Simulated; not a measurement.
The coordinates of a crystal:

```cif
data_structure
_symmetry_space_group_name_H-M 'P 1'
_symmetry_Int_Tables_number 1
_cell_length_a 5.3639
_cell_length_b 5.3639
_cell_length_c 5.3639
_cell_angle_alpha 90.000
_cell_angle_beta 90.000
_cell_angle_gamma 90.000
_cell_volume 154.33
loop_
_atom_site_label
_atom_site_type_symbol
_atom_site_fract_x
_atom_site_fract_y
_atom_site_fract_z
_atom_site_occupancy
Si1 Si 0.00000 0.00000 0.50000 1
Si2 Si 0.50000 0.00000 0.00000 1
Si3 Si 0.00000 0.50000 0.00000 1
As1 As 0.72155 0.27845 0.27845 1
As2 As 0.27845 0.72155 0.27845 1
As3 As 0.27845 0.27845 0.72155 1
As4 As 0.72155 0.72155 0.72155 1
```

Characterise the structure given above.

Answer. It has the composition Si3As4. Space group: P-43m (No. 215). Lattice: primitive cubic. It has 7 atoms to the cell (3 Si, 4 As). Si sits among four As in a distorted tetrahedral arrangement at 2.42 Å. Each As atom has three Si in a trigonal pyramidal arrangement at 2.42 Å around it. The bonds build a three-dimensional framework.

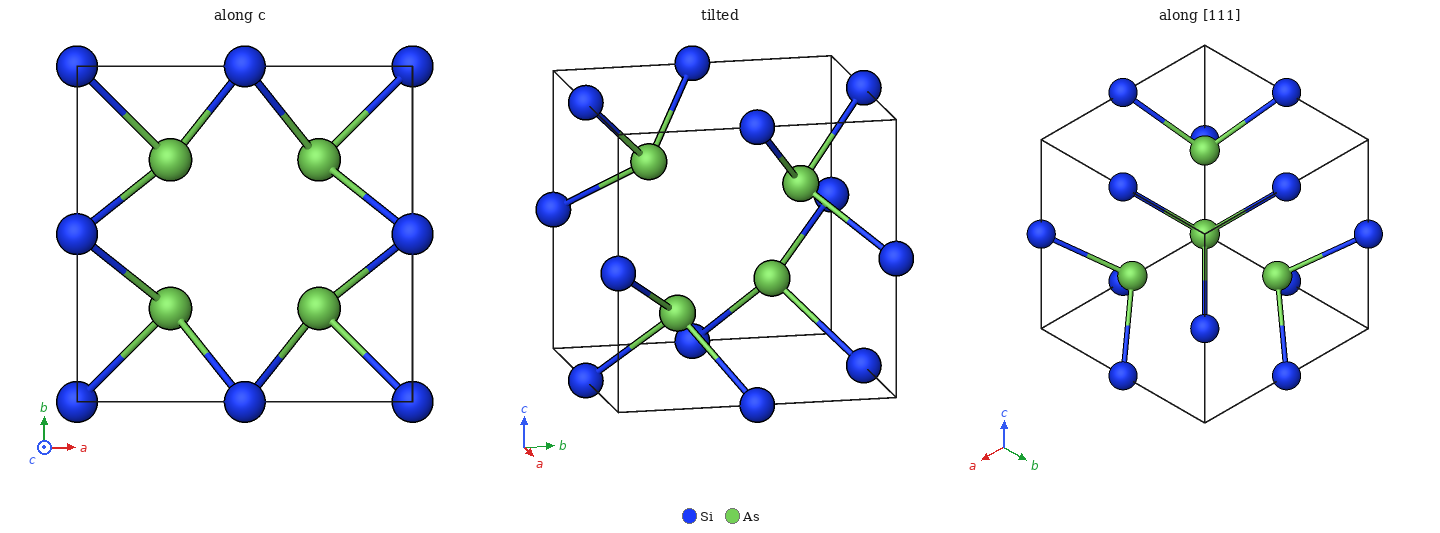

This ball-and-stick model is shown along the c axis, slightly off an axis and along [111]. Thin lines show the conventional unit cell, with boundary atoms drawn in all their periodic places.

Provenance: a structure listed in the Materials Project. Earlier steps of the study may have refined or changed the cell and positions. It was run through an electronic-structure code as a DFT input.

Run time: the run behind this (7 atoms in its input, 2 SCF iterations) took 25 s (wall time) on one thread of AMD EPYC 9R45 (Zen 5), with a peak memory of 0.7 GiB. The command was `dft run input.yaml --threads 1 --pin off --max-ram 2560MiB --backend cpu --events-out ev --progress --plain --runs-dir out`. The host was shared with other jobs. The program was a development build.
